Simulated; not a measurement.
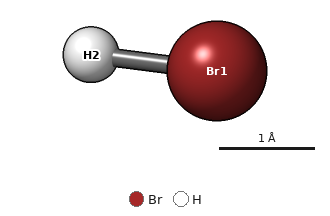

The structure as given in the input (ball-and-stick view, seen at a tilt; atoms are numbered from 1 in the order of the input).

## Run report: HBr, single-point calculation

The run: single-point calculation of HBr. Method and program: RKS r2SCAN-D4/def2-TZVPPD.

The input adds 3 ghost centres (basis functions without nuclei or electrons, not drawn) at the places of a partner molecule, so the energy is that in the basis of the pair. The geometry: rigid move from PBE0-D4/def2-TZVP.

### The input
```yaml
crystal:
  periodic: [false, false, false]
  atoms:
    - {symbol: Br, position_ang: [-0.393447, 0.346333, -2.606638]}
    - {symbol: H, position_ang: [0.062843, 0.063126, -1.266154]}
basis:
  gaussian:
    orbitals: "def2-TZVPPD.json"
    ghost_atoms:
      - {symbol: Se, position_ang: [0.683949, -0.331693, 0.692689]}
      - {symbol: H, position_ang: [-0.626376, -0.944507, 0.939755]}
      - {symbol: H, position_ang: [0.173615, 0.989781, 1.075848]}
hamiltonian: {xc: r2scan, dispersion: d4}
```

Launch command:
```bash
dft run in.yaml --threads 4 --pin off --events-out ev --progress --plain --max-ram 9574MiB
```

### Output
```
Functional definition: r2SCAN
  name "r2SCAN"
  cite "Furness, Kaplan, Ning, Perdew & Sun, J. Phys. Chem. Lett. 11, 8208 (2020) doi:10.1021/acs.jpclett.0c02405"
  cite "Furness, Kaplan, Ning, Perdew & Sun, J. Phys. Chem. Lett. 11, 9248 (2020) doi:10.1021/acs.jpclett.0c03077"
  parent r2scan
  parameter k0 = 0.174
  parameter k1 = 0.065
  parameter a1 = 4.9479
  exchange = r2scan_x(k0 = k0, k1 = k1, a1 = a1)
  correlation = r2scan_c
998 factors; their error is unknown
mean field evaluation 1: about -70062.1739 eV, gradient 7.6e0 eV
mean field evaluation 2: about -70062.2484 eV, gradient 4.6e0 eV
mean field evaluation 4: about -70062.3050 eV, gradient 7.4e-2 eV
mean field evaluation 8: about -70062.2979 eV, gradient 1.4e-2 eV
mean field -70062.29788704 eV, -2574.7419574177 hartree, gradient 3.1e-5 eV, S^2 0.000000; 0 other end points of the search recorded, 0 dependent functions left out
reference -70062.29789964 eV, -2574.7419578806 hartree; 18, 18 occupied and 147, 147 virtual orbitals, 998 factors
Total energy: -70062.29936095 eV, -2574.7420115827 hartree
```

### Key numbers

```json
{"quantity": "outcome", "value": "converged"}
{"quantity": "total energy", "value": "−70062.2994 eV"}
{"quantity": "mean-field energy", "value": "−70062.2979 eV"}
{"quantity": "dispersion energy", "value": "−0.0015 eV"}
{"quantity": "SCF solution under orbital rotations", "value": "stable"}
{"quantity": "hardware", "value": "4 threads of Arm Neoverse V2, 23 GiB of memory available, shared host"}
{"quantity": "wall time", "value": "1.4 s (CPU time 4.7 s)"}
{"quantity": "peak memory", "value": "0.38 GiB"}
```
